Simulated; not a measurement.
Single-point calculation, with input and output: Hf₅Ir₃ (part 1 of 2)

System: Hf₅Ir₃ (P6₃/mcm, 16 atoms in the cell).
Method: DFT PBE, scalar-relativistic, plane waves, PAW, no spin polarisation.

The structure derives from a Materials Project entry. It belongs to a series of runs on one base structure; here: structure listed in a database for this formula (P6_3/mcm, No. 193). Figures and captions count atoms from 1; the log counts them from 0 in places.

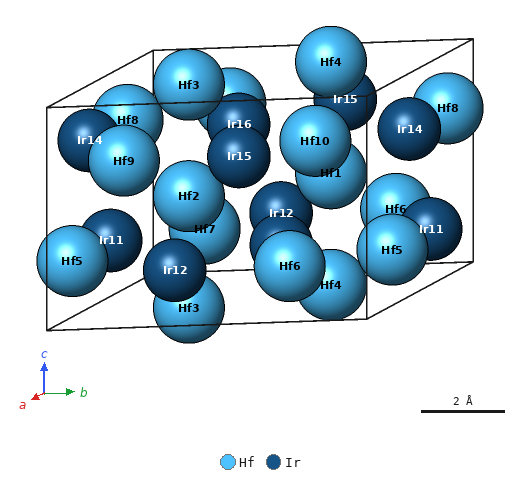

Figure 1. The structure (spheres-only view of the cell of the calculation, seen slightly off an axis; atoms are numbered from 1 in the order of the input).

The input
```yaml
crystal:
  lattice:
    - [7.9152803761, 0.0, 0.0]
    - [-3.9576401881, 6.8548338838, 0.0]
    - [0.0, 0.0, 5.51179974]
  atoms:
    - { symbol: Hf, position: [0.33333333, 0.66666667, 0.5] }
    - { symbol: Hf, position: [0.66666667, 0.33333333, 0.5] }
    - { symbol: Hf, position: [0.66666667, 0.33333333, 0.0] }
    - { symbol: Hf, position: [0.33333333, 0.66666667, 0.0] }
    - { symbol: Hf, position: [0.75913379, 0.0, 0.25] }
    - { symbol: Hf, position: [0.0, 0.75913379, 0.25] }
    - { symbol: Hf, position: [0.24086621, 0.24086621, 0.25] }
    - { symbol: Hf, position: [0.24086621, 0.0, 0.75] }
    - { symbol: Hf, position: [0.0, 0.24086621, 0.75] }
    - { symbol: Hf, position: [0.75913379, 0.75913379, 0.75] }
    - { symbol: Ir, position: [0.39974275, 0.0, 0.25] }
    - { symbol: Ir, position: [0.0, 0.39974275, 0.25] }
    - { symbol: Ir, position: [0.60025725, 0.60025725, 0.25] }
    - { symbol: Ir, position: [0.60025725, 0.0, 0.75] }
    - { symbol: Ir, position: [0.0, 0.60025725, 0.75] }
    - { symbol: Ir, position: [0.39974275, 0.39974275, 0.75] }
basis:
  ecutwfc: 420
kpoints:
  mp_grid: { grid: [3, 3, 4] }
hamiltonian:
  xc: pbe
scf:
  occupations: { method: gaussian, width: 0.1 }
  lower_state_search: "off"
output:
  forces: true
  stress: true
  eigenvalues: true
```

Run on 1 thread of Intel Xeon (Granite Rapids), 192 GiB of memory available, shared host.

Launch command:
```bash
dft run input.yaml --threads 1 --pin off --max-ram 2560MiB --backend cpu --events-out ev --progress --plain --runs-dir out
```

Log
```
Engine: dft, x86_64-unknown-linux-gnu
Pseudopotentials: kind: paw
Pseudopotential: Hf, paw, valence charge 26, recommended cutoff 420 eV (normal), Hf.paw
Pseudopotential: Ir, paw, valence charge 17, recommended cutoff 420 eV (normal), Ir.paw
Functional definition: PBE
  parameter kappa = 0.804
  parameter beta = 0.06672455060314922
  exchange = pbe_x(kappa = kappa, mu = beta*pi^2/3)
  correlation = pbe_c(beta = beta)
Crystal: 16 atoms, lattice volume = 299.059 Å³
Basis set: ecut = 420 eV, 5845 PW (Γ), exchange–correlation on 108×108×80 points (8 copies of the dense FFT grid, shifted against one another)
Bands: 218, of which v1, the nominal top of the filled ones, is band 181 counted from 1 (180 counted from 0)
Symmetry: 24 space group operations
Space group: P63/mcm (ITA 193), of the structure as read, at distance tolerance 6.7e-5 Å
k-points: 9 of 36
Non-local potential: Hf, projectors of the file, l = 0: 3, l = 1: 2, l = 2: 2, l = 3: 3
Non-local potential: Ir, projectors of the file, l = 0: 3, l = 1: 2, l = 2: 2, l = 3: 1
PAW form: soft (Blöchl's): semilocal exchange-correlation on the pseudo side does not see the compensation charge
PAW one-centre angular grid: Hf, 590 points (default); XC on 64 Gauss nodes
PAW one-centre angular grid: Ir, 590 points (default); XC on 64 Gauss nodes
Initial density: superposition of atomic densities (neutral atoms: chi_scale 0, normalization atom), corrected by the library's trained network
Initial wavefunctions: pseudopotential atomic-orbital guess
Functional: x = pbe(κ = 0.804, μ = 0.2195149727645171), c = pbe(β = 0.06672455060314922)
SCF iter   1: F=—  HF=-228837.854324 eV  |F-HF|=—  |Δ(HF+E_count)|=         —  Δρ=8.14e-3  dr2=4.61e-1  ethr=1.77e-3  ⟨swp⟩=4.2  Hψ=5554  notcnv=0  defer=16
preconditioner: auto → Kerker (q_TF=auto, 2.817 Å⁻¹)  [metal: Δε(μ)=0.031 eV  Ē_g=15.707 eV  σ=0.100 eV  W_gap=0.17  n_scr=124 (ndim 8)  ℏωp=36.8 eV  f_vac=0.000  D(μ)=14.71/eV (n_scr^D=148)]
SCF iter   2: F=—  HF=-228837.822256 eV  |F-HF|=—  |Δ(HF+E_count)|=   3.21e-2  Δρ=4.42e-3  dr2=1.54e-1  ethr=1.27e-4  ⟨swp⟩=1.0  Hψ=2259  notcnv=0  defer=50
SCF iter   3: F=—  HF=-228837.805553 eV  |F-HF|=—  |Δ(HF+E_count)|=   1.67e-2  Δρ=7.61e-4  dr2=5.37e-3  ethr=4.25e-5  ⟨swp⟩=2.0  Hψ=2109  notcnv=0  defer=50
SCF iter   4: F=—  HF=-228837.805295 eV  |F-HF|=—  |Δ(HF+E_count)|=   2.58e-4  Δρ=4.57e-4  dr2=8.22e-4  ethr=1.48e-6  ⟨swp⟩=2.0  Hψ=3300  notcnv=0  defer=50
SCF iter   5: F=—  HF=-228837.804338 eV  |F-HF|=—  |Δ(HF+E_count)|=   9.57e-4  Δρ=1.75e-4  dr2=1.41e-4  ethr=2.27e-7  ⟨swp⟩=2.1  Hψ=3335  notcnv=0  defer=50
SCF iter   6: F=—  HF=-228837.804342 eV  |F-HF|=—  |Δ(HF+E_count)|=   3.35e-6  Δρ=6.53e-5  dr2=2.35e-5  ethr=3.90e-8  ⟨swp⟩=2.0  Hψ=2830  notcnv=0  defer=50
SCF iter   7: F=—  HF=-228837.804516 eV  |F-HF|=—  |Δ(HF+E_count)|=   1.74e-4  Δρ=1.59e-5  dr2=6.83e-7  ethr=6.48e-9  ⟨swp⟩=2.0  Hψ=2798  notcnv=0  defer=65
SCF iter   8: F=—  HF=-228837.804516 eV  |F-HF|=—  |Δ(HF+E_count)|=   9.11e-8  Δρ=1.02e-5  dr2=3.49e-7  ethr=2.76e-11  ⟨swp⟩=10.2  Hψ=9749  notcnv=0
SCF iter   9: F=-228837.804515 eV  HF=-228837.804515 eV  |F-HF|=1.05e-8  |Δ(HF+E_count)|=   5.16e-7  Δρ=2.32e-6  dr2=1.66e-8  ethr=2.76e-11  ⟨swp⟩=3.0  Hψ=7904  notcnv=0
SCF 1 converged in 9 iterations: F = -228837.804515 eV  dr2 = 1.66e-8
  greatest PAW one-centre occupation: 1.000 electrons in one spin orbital (limit 2), on the Ir atom at site 15 (counted from 0), in its partial waves of l = 0
SCF converged after 9 iterations
Free energy (F): -228837.804515 eV
Harris-Foulkes:  -228837.804515 eV  (|F-HF|=1.05e-8)
Internal energy: -228837.728086 eV  (E = F + TS)
E sigma→0 (E₀):  -228837.766301 eV
Entropy (-TS):   -0.076429 eV (-4.777 meV/atom)
Fermi energy:    22.080997 eV
--- Per-component energies (eV) ---
  E_band       = 97.934553
  E_kinetic    = 7979.234858
  E_local      = -56917.867807  (includes V_loc(G=0)·N_el)
  E_nonlocal   = -11999.910400
  E_hartree    = 26342.308392
  E_xc         = -4615.940619
  E_vxc        = -4472.023400  (∫ρ·V_xc dr)
  E_paw        = -124621.273654  (= ΣΔE_a)
  E_vpaw       = 12823.882224  (= ΣTr[D̂ρ^β])
  E_aug_tail   = 0.000411  (compensation charges beyond the density's cutoff)
  E_ewald      = -65004.279265
  E_smearing   = -0.076429  (= −TS)
  E_closure    = 0.000000  (closes the sum)
  Σ components = -228837.804515   (vs F -228837.804515, Δ=0.00e0)
--- Forces (eV/Å), atoms counted from 1 ---
  atom   1  Hf     0.00000000     0.00000000     0.00000000
  atom   2  Hf    -0.00000000    -0.00000000     0.00000000
  atom   3  Hf    -0.00000000    -0.00000000     0.00000000
  atom   4  Hf     0.00000000     0.00000000     0.00000000
  atom   5  Hf     0.14072554     0.00000000     0.00000000
  atom   6  Hf    -0.07036277     0.12187189     0.00000000
  atom   7  Hf    -0.07036277    -0.12187189     0.00000000
  atom   8  Hf    -0.14072554    -0.00000000     0.00000000
  atom   9  Hf     0.07036277    -0.12187189     0.00000000
  atom  10  Hf     0.07036277     0.12187189     0.00000000
  atom  11  Ir    -0.04188838    -0.00000000     0.00000000
  atom  12  Ir     0.02094419    -0.03627640     0.00000000
  atom  13  Ir     0.02094419     0.03627640     0.00000000
  atom  14  Ir     0.04188838     0.00000000     0.00000000
  atom  15  Ir    -0.02094419     0.03627640     0.00000000
  atom  16  Ir    -0.02094419    -0.03627640     0.00000000
  max |Σ_I F_I| component: 6.94e-17 eV/Å
--- Stress (GPa, compression-positive) ---
        4.678405       0.000000       0.000000
        0.000000       4.678405       0.000000
        0.000000       0.000000       3.287785
  P = ⅓ Tr σ = 4.2149 GPa (42.149 kbar)
--- Band table (eV; the first three rows and the last of 9) ---
  k-point 0: bands = ["-70.0006", "-70.0005", "-70.0005", "-69.9984", "-69.9984", "-69.9984", "-40.0127", "-39.9995", "-39.9995", "-39.9936", "-39.9900", "-39.9900", "-39.5809", "-39.5793", "-39.4637", "-39.4632", "-26.9197", "-26.9197", "-26.9171", "-26.9154", "-26.9120", "-26.9120", "-26.9100", "-26.9100", "-26.9086", "-26.8959", "-26.8959", "-26.8957", "-26.8945", "-26.8945", "-26.8933", "-26.8401", "-26.8401", "-26.8390", "-9.1364", "-9.1113", "-8.8143", "-8.7827", "-8.7645", "-8.7645",
      "-8.7222", "-8.7222", "-8.7126", "-8.7126", "-8.6967", "-8.6715", "-8.6008", "-8.6008", "-8.5809", "-8.5809", "-8.5700", "-8.5700", "-8.5528", "-8.5039", "-8.2915", "-8.2915", "-8.2794", "-8.2794", "-8.1472", "-8.1472", "-8.1365", "-8.1365", "-7.6475", "-7.6422", "10.0205", "10.0205", "10.0260", "10.0260", "10.0281", "10.0298", "10.0307", "10.0307", "10.0307", "10.0321", "10.0324", "10.0338", "10.0351", "10.0353", "10.0353", "10.0413",
      "10.0413", "10.0431", "10.0431", "10.0442", "10.0447", "10.0447", "10.0463", "10.0463", "10.0477", "10.0522", "10.0528", "10.0532", "10.0532", "10.0535", "10.0535", "10.0541", "10.0551", "10.0551", "10.0565", "10.0565", "10.0578", "10.0586", "10.0586", "10.0593", "10.0602", "10.0602", "10.4339", "10.4382", "10.4625", "10.4625", "10.4654", "10.4654", "10.5121", "10.5121", "10.5176", "10.5176", "10.5409", "10.5454", "10.5454", "10.5457",
      "10.5458", "10.5485", "10.5500", "10.5501", "10.5501", "10.5508", "10.5508", "10.5524", "10.5659", "10.5659", "10.5668", "10.5668", "10.5676", "10.5749", "13.5889", "16.7561", "16.7561", "16.9792", "16.9792", "17.0150", "17.0395", "17.0726", "17.1137", "17.5652", "17.5652", "17.5692", "17.5692", "18.1342", "18.1586", "18.1586", "18.2416", "18.2416", "18.5724", "18.7531", "18.7531", "18.8778", "18.8778", "19.2051", "19.2065", "19.2065",
      "19.2089", "19.2089", "19.2461", "19.2461", "19.6456", "19.6456", "19.6741", "19.8241", "20.0304", "20.1854", "20.2164", "20.2782", "20.7918", "20.9575", "20.9575", "21.0350", "21.2900", "21.5414", "21.7081", "21.7081", "21.7990", "21.7990", "21.9883", "21.9883", "22.4571", "22.7766", "22.7766", "22.8635", "22.8635", "22.8663", "22.8663", "22.9475", "23.5026", "23.5985", "23.8627", "23.8627", "23.9437", "23.9437", "25.1939", "25.1939",
      "25.4465", "25.4664", "25.8945", "25.8945", "25.8974", "26.4824", "26.4824", "26.5916", "26.5916", "26.6411", "26.6411", "26.8650", "27.1649", "27.2564", "27.2564", "27.6735", "27.6735", "27.7031"]
```

Time and hardware: the PBE single point behind this (16 atoms in its input) needed 21 s (wall time) on one thread of Intel Xeon 6975P-C (Granite Rapids). The machine was shared, and the program was a development build.
